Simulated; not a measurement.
## Phonons of ZrPbO3 (Pm-3m) against volume

Wanted: mode Grüneisen parameters of ZrPbO3 (Pm-3m).

Program: an electronic-structure code. Level of theory: DFT PBEsol, scalar-relativistic, plane waves, PAW; PAW set soft_1. Results are calculated unless marked as measured.

**1. Starting point**

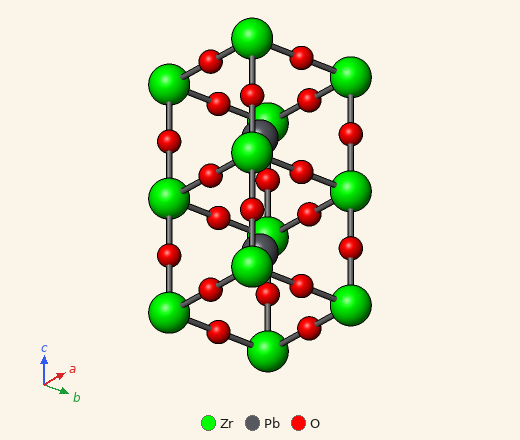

The starting structure, seen from a free direction (zirconium green, lead dark grey, oxygen red). 1×1×2 cells are drawn. Some periodic images of atoms are drawn too.

Coordinates:

```cif
data_structure
_symmetry_space_group_name_H-M 'P 1'
_symmetry_Int_Tables_number 1
_cell_length_a 4.1412
_cell_length_b 4.1412
_cell_length_c 4.1412
_cell_angle_alpha 90.000
_cell_angle_beta 90.000
_cell_angle_gamma 90.000
_cell_volume 71.02
loop_
_atom_site_label
_atom_site_type_symbol
_atom_site_fract_x
_atom_site_fract_y
_atom_site_fract_z
_atom_site_occupancy
Zr1 Zr 0.00000 0.00000 0.00000 1
Pb2 Pb 0.50000 0.50000 0.50000 1
O3 O 0.50000 0.00000 0.00000 1
O4 O 0.00000 0.00000 0.50000 1
O5 O 0.00000 0.50000 0.00000 1
```

**2. Phonons on a q mesh**

The cell comes from relaxations at this level that are not shown. Stability and thermal properties need the whole zone. Linear response on a 2×2×2 q mesh gives force constants as far as a supercell of that size would, and the tensors from the zone-centre run are typed in so that the long-range dipole term is interpolated apart.

Input file input.yaml:

```yaml
crystal:
  lattice:
    - [4.1411716751, 0.0, 0.0]
    - [0.0, 4.1411716751, 0.0]
    - [0.0, 0.0, 4.1411716751]
  atoms:
    - { symbol: Zr, position: [0.0, 0.0, 0.0] }
    - { symbol: Pb, position: [0.5, 0.5, 0.5] }
    - { symbol: O, position: [0.5, 0.0, 0.0] }
    - { symbol: O, position: [0.0, 0.0, 0.5] }
    - { symbol: O, position: [0.0, 0.5, 0.0] }
kpoints:
  mp_grid: { grid: [12, 12, 12] }
hamiltonian:
  xc: pbesol
  pseudopotentials: { kind: paw, paw: { folder: soft_1 }, xc_functional: pbe }
scf:
  occupations: { method: fixed }
output:
  eigenvalues: true
phonons:
  method: dfpt
  qmesh: [2, 2, 2]
  temperatures: { t_max: 1000, t_step: 50 }
  qpath:
    path:
      - [[0.0, 0.0, 0.0], [0.0, 0.5, 0.0], [0.5, 0.5, 0.0], [0.0, 0.0, 0.0], [0.5, 0.5, 0.5], [0.0, 0.5, 0.0]]
      - [[0.5, 0.5, 0.5], [0.5, 0.5, 0.0]]
    npoints: 10
  non_analytic_term:
    high_frequency_dielectric_tensor: [[6.951, 0.0, 0.0], [0.0, 6.951, 0.0], [0.0, 0.0, 6.951]]
    born_effective_charges:
      - { species: Zr, tensor: [[5.9281, 0.0, 0.0], [0.0, 5.9281, 0.0], [0.0, 0.0, 5.9281]] }
      - { species: Pb, tensor: [[3.9135, 0.0, 0.0], [0.0, 3.9135, 0.0], [0.0, 0.0, 3.9135]] }
      - { species: O, tensor: [[-4.9007, 0.0, 0.0], [0.0, -2.4705, 0.0], [0.0, 0.0, -2.4705]] }
      - { species: O, tensor: [[-2.4705, 0.0, 0.0], [0.0, -2.4705, 0.0], [0.0, 0.0, -4.9007]] }
      - { species: O, tensor: [[-2.4705, 0.0, 0.0], [0.0, -4.9007, 0.0], [0.0, 0.0, -2.4705]] }
    source: "zone-centre run at this cell"
```

Command:

```sh
$ dft run input.yaml --threads 4 --pin off --max-ram 10240MiB --backend cpu --events-out ev --progress --plain --runs-dir out
```

Numbers of over 12 decimals in the logs are rounded to 6 here.

The log of the run:

```text
Engine: dft, x86_64-unknown-linux-gnu
Pseudopotentials: kind: paw
Pseudopotential: Zr, paw, valence charge 12, recommended cutoff 420 eV (normal), soft_1/Zr.paw
Pseudopotential: Pb, paw, valence charge 14, recommended cutoff 420 eV (normal), soft_1/Pb.paw
Pseudopotential: O, paw, valence charge 6, recommended cutoff 420 eV (normal), soft_1/O.paw
Functional definition: PBEsol
  exchange = pbesol_x
  correlation = pbesol_c
Crystal: 5 atoms, lattice volume = 71.018 Å³
Basis set: ecut = 420 eV, 1357 PW (Γ), exchange–correlation on 60×60×60 points (8 copies of the dense FFT grid, shifted against one another)
Bands: 27, of which v1, the nominal top of the filled ones, is band 22 counted from 1 (21 counted from 0)
Symmetry: 48 space group operations
k-points: 84 of 1728
Non-local potential: Zr, projectors of the file, l = 0: 3, l = 1: 2, l = 2: 2, l = 3: 1
Non-local potential: Pb, projectors of the file, l = 0: 2, l = 1: 2, l = 2: 2, l = 3: 1
Non-local potential: O, projectors of the file, l = 0: 2, l = 1: 2, l = 2: 1
PAW form: soft (Blöchl's): semilocal exchange-correlation on the pseudo side does not see the compensation charge
PAW frozen core: Zr, regenerated for the run's functional, and the local potential with it (the file was generated under x = pbe(κ = 0.804, μ = 0.219515), c = pbe(β = 0.066725))
PAW frozen core: Pb, regenerated for the run's functional, and the local potential with it (the file was generated under x = pbe(κ = 0.804, μ = 0.219515), c = pbe(β = 0.066725))
PAW frozen core: O, regenerated for the run's functional, and the local potential with it (the file was generated under x = pbe(κ = 0.804, μ = 0.219515), c = pbe(β = 0.066725))
PAW one-centre angular grid: Zr, 590 points (default); XC on 64 Gauss nodes
PAW one-centre angular grid: Pb, 590 points (default); XC on 64 Gauss nodes
PAW one-centre angular grid: O, 110 points (default); XC on 64 Gauss nodes
Initial density: superposition of atomic densities (chi_scale 0.1, normalization cell, long waves kept (reshape's long-wave potential 0.00 eV rms))
Initial wavefunctions: pseudopotential atomic-orbital guess
Functional: x = pbesol(κ = 0.804, μ = 0.123457), c = pbesol(β = 0.046)
SCF iter   1: F=—  HF=-17574.414844 eV  |F-HF|=—  |Δ(HF+E_count)|=         —  Δρ=5.49e-2  dr2=3.89e0  ethr=3.10e-3  ⟨swp⟩=4.5  Hψ=8843  notcnv=0  defer=203
preconditioner: auto → Resta (q_TF=auto, 2.519 Å⁻¹)  ε∞=4.4  [insulator: Δε(μ)=2.444 eV  Ē_g=15.576 eV  n_scr=18 (ndim 8)  ℏωp=28.6 eV  f_vac=0.000  ε∞_Penn≈4.4]
SCF iter   2: F=—  HF=-17573.480644 eV  |F-HF|=—  |Δ(HF+E_count)|=   9.34e-1  Δρ=3.20e-2  dr2=1.16e0  ethr=3.10e-3  ⟨swp⟩=3.0  Hψ=4370  notcnv=0  defer=177
SCF iter   3: F=—  HF=-17573.110911 eV  |F-HF|=—  |Δ(HF+E_count)|=   3.70e-1  Δρ=1.49e-2  dr2=1.75e-1  ethr=2.64e-3  ⟨swp⟩=3.1  Hψ=4318  notcnv=0  defer=201
SCF iter   4: F=—  HF=-17573.072244 eV  |F-HF|=—  |Δ(HF+E_count)|=   3.87e-2  Δρ=4.63e-3  dr2=9.03e-3  ethr=3.98e-4  ⟨swp⟩=2.8  Hψ=3848  notcnv=0  defer=238
SCF iter   5: F=—  HF=-17573.071594 eV  |F-HF|=—  |Δ(HF+E_count)|=   6.50e-4  Δρ=7.38e-4  dr2=4.02e-4  ethr=2.05e-5  ⟨swp⟩=2.0  Hψ=3461  notcnv=0  defer=242
SCF iter   6: F=—  HF=-17573.071724 eV  |F-HF|=—  |Δ(HF+E_count)|=   1.30e-4  Δρ=1.70e-4  dr2=2.00e-5  ethr=9.13e-7  ⟨swp⟩=3.3  Hψ=4265  notcnv=0  defer=241
SCF iter   7: F=—  HF=-17573.071724 eV  |F-HF|=—  |Δ(HF+E_count)|=   5.31e-7  Δρ=4.23e-5  dr2=1.39e-6  ethr=4.55e-8  ⟨swp⟩=2.1  Hψ=3192  notcnv=0  defer=198
SCF iter   8: F=—  HF=-17573.071725 eV  |F-HF|=—  |Δ(HF+E_count)|=   5.58e-7  Δρ=5.54e-6  dr2=2.37e-8  ethr=3.16e-9  ⟨swp⟩=2.0  Hψ=2985  notcnv=0  defer=95
SCF iter   9: F=—  HF=-17573.071725 eV  |F-HF|=—  |Δ(HF+E_count)|=   1.40e-8  Δρ=1.33e-6  dr2=1.30e-9  ethr=5.40e-11  ⟨swp⟩=2.0  Hψ=3454  notcnv=0  defer=95
SCF iter  10: F=—  HF=-17573.071725 eV  |F-HF|=—  |Δ(HF+E_count)|=  4.62e-10  Δρ=1.49e-7  dr2=1.23e-11  ethr=2.95e-12  ⟨swp⟩=2.0  Hψ=3271  notcnv=0  defer=95
SCF iter  11: F=-17573.071725 eV  HF=-17573.071725 eV  |F-HF|=3.64e-12  |Δ(HF+E_count)|=  3.64e-12  Δρ=2.19e-8  dr2=2.04e-13  ethr=1.00e-12  ⟨swp⟩=11.3  Hψ=12683  notcnv=0
SCF 1 converged in 11 iterations: F = -17573.071725 eV  dr2 = 2.04e-13
  greatest PAW one-centre occupation: 0.997 electrons in one spin orbital (limit 2), on the Zr atom at site 0 (counted from 0), in its partial waves of l = 0
NSCF: frozen V_eff on 84 k-points
NSCF: frozen V_eff on 343 k-points
DFPT response loops at q = (0, 0, 0) (fractional): preconditioner auto → none (the input reference at scf.mixing.eps_inf says where Resta's filter doesn't serve); β = 0.50; Broyden in place of MSR1
NSCF: frozen V_eff on 686 k-points
DFPT response loops at q = (0, 0, -0.5) (fractional): preconditioner auto → Resta (q_TF=auto, 2.519 Å⁻¹)  ε∞=5.1 (no band partly filled); β = 1.00, the filter's whole step (`scf.mixing.beta` (0.50) is not read by the response loops at its default; to damp them type it under 1.00, their step now; it binds the ground state too); Broyden in place of MSR1
NSCF: frozen V_eff on 686 k-points
DFPT response loops at q = (0, -0.5, -0.5) (fractional): mixed as the last ones told, above
NSCF: frozen V_eff on 686 k-points
DFPT response loops at q = (-0.5, -0.5, -0.5) (fractional): mixed as the last ones told, above
SCF converged after 11 iterations
Free energy (F): -17573.071725 eV
Harris-Foulkes:  -17573.071725 eV  (|F-HF|=3.64e-12)
Internal energy: -17573.071725 eV  (E = F + TS)
E sigma→0 (E₀):  -17573.071725 eV
Fermi energy:    9.664449 eV
--- Per-component energies (eV) ---
  E_band       = -118.135899
  E_kinetic    = 1111.892363
  E_local      = -2420.942356  (includes V_loc(G=0)·N_el)
  E_nonlocal   = 538.296084
  E_hartree    = 867.577636
  E_xc         = -572.603390
  E_vxc        = -595.719683  (∫ρ·V_xc dr)
  E_paw        = -13617.971639  (= ΣΔE_a)
  E_vpaw       = -486.819897  (= ΣTr[D̂ρ^β])
  E_aug_tail   = 0.002322  (compensation charges beyond the density's cutoff)
  E_ewald      = -3479.656500
  E_core_change = 0.333755  (= ΣΔE_core)
  E_smearing   = -0.000000  (= −TS)
  E_closure    = 0.000000  (closes the sum)
  Σ components = -17573.071725   (vs F -17573.071725, Δ=0.00e0)
--- Band table (eV; the first three rows and the last of 84) ---
  k-point 0: bands = [... 18 lower, 8.6310, 9.2824, 9.2824, 9.2824, 13.3653, 13.3653, 13.3653, 16.1530, ... 1 higher]
  k-point 1: bands = [... 18 lower, 8.6135, 9.0758, 9.2666, 9.2666, 13.3683, 13.5108, 13.5108, 15.7170, ... 1 higher]
  k-point 2: bands = [... 18 lower, 8.5662, 8.6737, 9.2409, 9.2409, 13.3765, 13.8863, 13.8863, 14.8371, ... 1 higher]
  k-point 83: bands = [... 18 lower, 6.1206, 9.6389, 9.6389, 9.6389, 15.3543, 15.3543, 15.3543, 16.9514, ... 1 higher]
--- Phonons (Γ-DFPT): 4 representative perturbations + reference (Σ response iterations 13) ---
  ASR residual: 6.259e-5 → 0.000e0 eV/Å²; symmetrization residual: 2.678e-6 eV/Å²
  ASR residual per site (eV/Å²): 6.26e-5 3.39e-6 1.73e-5 1.73e-5 1.73e-5
  Γ frequencies (cm⁻¹): -134.27 -134.27 -134.27 0.00 0.00 0.00 70.44 70.44 70.44 153.95 153.95 153.95 548.86 548.86 548.86
--- Phonons (arbitrary-q DFPT): 4 irreducible q on the 2×2×2 mesh ---
  q = [0.0000, 0.0000, 0.0000] (star 1, of the zone-centre solve; hermiticity 3.43e-7, symmetrization 6.55e-13): -134.27 -134.27 -134.27 -0.00 0.00 0.00 70.44 70.44 70.44 153.95 153.95 153.95 548.86 548.86 548.86
  q = [0.0000, 0.0000, -0.5000] (star 3, 9 solved perturbations in 2646 linear systems a pass and spin channel, the states on 343 of 1728 k-point pairs; hermiticity 1.20e-7, symmetrization 1.00e-13): -54.79 -54.79 53.57 53.57 90.46 129.57 139.43 139.43 194.84 194.84 206.16 379.12 543.62 543.62 748.29
  q = [0.0000, -0.5000, -0.5000] (star 3, 9 solved perturbations in 2646 linear systems a pass and spin channel, the states on 343 of 1728 k-point pairs; hermiticity 1.57e-7, symmetrization 1.38e-13): -176.79 -89.61 -89.61 -15.84 117.08 142.43 142.43 212.01 212.01 308.38 308.38 352.23 537.11 601.76 803.51
  q = [-0.5000, -0.5000, -0.5000] (star 1, 4 solved perturbations in 931 linear systems a pass and spin channel, the states on 343 of 1728 k-point pairs; hermiticity 1.86e-7, symmetrization 3.16e-13): -182.41 -182.41 -182.41 -52.06 -52.06 -52.06 294.96 294.96 294.96 297.36 297.36 297.36 591.63 591.63 833.95
  sum rule: each row above includes the acoustic sum rule's correction from the zone centre's row sums; it moved no ω² by more than (0.54 cm⁻¹)²
  mesh force constants: q→R imaginary residual 1.23e-17; ASR residual 6.259e-5 → 0.000e0 eV/Å²; symmetrization residual 1.243e-14 eV/Å²
  interpolated dispersion: 63 rows × 15 modes
  density of states and harmonic sums: on the 16×16×16 q-mesh, interpolated from the force constants of a 2×2×2 supercell (with the dipole–dipole term of supplied tensors)
  largest difference from the sums on the solved wave vectors: F 1.68e-2 eV, S 2.55e-5 and C_V 6.26e-6 eV/K
  zero-point energy: 0.215758 eV/cell   skipped modes (ω ≤ 0): 616, of them read as no rigid motion or as one in doubt: 613 (3.728e0 modes/cell left out, lowest -182.41 cm⁻¹)   left out of the sums: 2.49e-1 of the cell's modes: C_V's classical limit lies that fraction below 3 k_B per atom; for a crystal, a wire or a layer, F and S can be off by more, and a phonons.interpolated_qmesh denser along its periods is the remedy for the sampling
```

The job ended after 5.5 min (4 threads of Intel Xeon Platinum 8259CL at 2.50GHz (Skylake/Cascade Lake), shared host; peak memory 1.8 GiB).

Numbers from this step:

- gap on the k-mesh: 2.340 eV
- volume per atom: 14.20 Å³
- sum-rule residual before enforcement: 6.26e-5 eV/Å²
- lowest frequency on the path: -182.4 cm⁻¹
- point group: m-3m
- highest frequency on the path or at a solved wavevector: 834 cm⁻¹
- highest optical mode at the zone centre (no LO-TO term): 548.9 cm⁻¹
- lowest optical zone-centre mode: -134.3 cm⁻¹
- lowest mode on the q mesh (acoustic modes at Γ apart): -182.4 cm⁻¹

Frequencies (cm⁻¹) solved at each irreducible wavevector; negative means imaginary. Frequencies by wavevector, by row:

```
q in reciprocal lattice units  star  mode 1  mode 2  mode 3  mode 4  mode 13  mode 14  mode 15
                        0 0 0     1  -134.3  -134.3  -134.3       0    548.9    548.9    548.9
                     0 0 -0.5     3   -54.8   -54.8    53.6    53.6    543.6    543.6    748.3
                  0 -0.5 -0.5     3  -176.8   -89.6   -89.6   -15.8    537.1    601.8    803.5
               -0.5 -0.5 -0.5     1  -182.4  -182.4  -182.4   -52.1    591.6    591.6      834
```

Symmetry leaves 4 wavevectors to solve. The lowest mode among them, the acoustic zeros apart, lies at q = (-0.5, -0.5, -0.5) and is imaginary, 182.4i cm⁻¹, so the energy falls along it.

**3. Relaxing at another volume, volume ratio 0.97**

The volume is scaled by 0.97 and held; symmetry leaves nothing to relax, so this is a single point. The modes can then be followed against volume.

input.yaml, the sections that differ from step 2:

```yaml
crystal:
  lattice:
    - [4.0993387981, 0.0, 0.0]
    - [0.0, 4.0993387981, 0.0]
    - [0.0, 0.0, 4.0993387981]
  atoms:
    - { symbol: Zr, position: [0.0, 0.0, 0.0] }
    - { symbol: Pb, position: [0.5, 0.5, 0.5] }
    - { symbol: O, position: [0.5, 0.0, 0.0] }
    - { symbol: O, position: [0.0, 0.0, 0.5] }
    - { symbol: O, position: [0.0, 0.5, 0.0] }
output:
  forces: true
  stress: true
  eigenvalues: true
# kpoints, hamiltonian, scf: as in step 2
# phonons: removed
```

The log of the run:

```text
[...]
Crystal: 5 atoms, lattice volume = 68.888 Å³
Basis set: ecut = 420 eV, 1357 PW (Γ), exchange–correlation on 60×60×60 points (8 copies of the dense FFT grid, shifted against one another)
Bands: 27, of which v1, the nominal top of the filled ones, is band 22 counted from 1 (21 counted from 0)
Symmetry: 48 space group operations
[...]
k-points: 84 of 1728
[...]
--- Band table (eV; the first three rows and the last of 84) ---
  k-point 0: bands = [... 18 lower, 9.0099, 9.7703, 9.7703, 9.7703, 13.8853, 13.8853, 13.8853, 16.8195]
  k-point 1: bands = [... 18 lower, 8.9922, 9.5500, 9.7551, 9.7551, 13.8881, 14.0375, 14.0375, 16.3646]
  k-point 2: bands = [... 18 lower, 8.9447, 9.1128, 9.7290, 9.7290, 13.8960, 14.4308, 14.4308, 15.4556]
  k-point 83: bands = [... 18 lower, 6.5456, 10.0649, 10.0649, 10.0649, 15.9790, 15.9790, 15.9790, 17.6524]
[key lines of the parts left out:]
SCF converged after 8 iterations
Free energy (F): -17573.036067 eV
Fermi energy:    10.155189 eV
P = ⅓ Tr σ = 5.5100 GPa (55.100 kbar)
```

Run time: 2.4 s. Hardware: 4 threads; peak memory 0.51 GiB.

Numbers from this step:

```yaml
pressure: 5.510 GPa
gap_on_the_k_mesh: 2.371 eV
volume_per_atom: 13.78 Å³
direct_gap_on_mesh: 2.371 eV
```

At this level the gap is 2.37 eV on the k-mesh of the self-consistent run, which can miss the band edges.

(Continued in part 2 of 2.)

[Logs are printed without paths, hosts, clocks, repeated set-up lines and the standing remarks that a program may print on its own settings, such as how far it seeks lower states.]

[Hosts, paths, dates, database ids (printed as entryN), source tags and the programs' standing remarks are cut or masked in the printed files.]
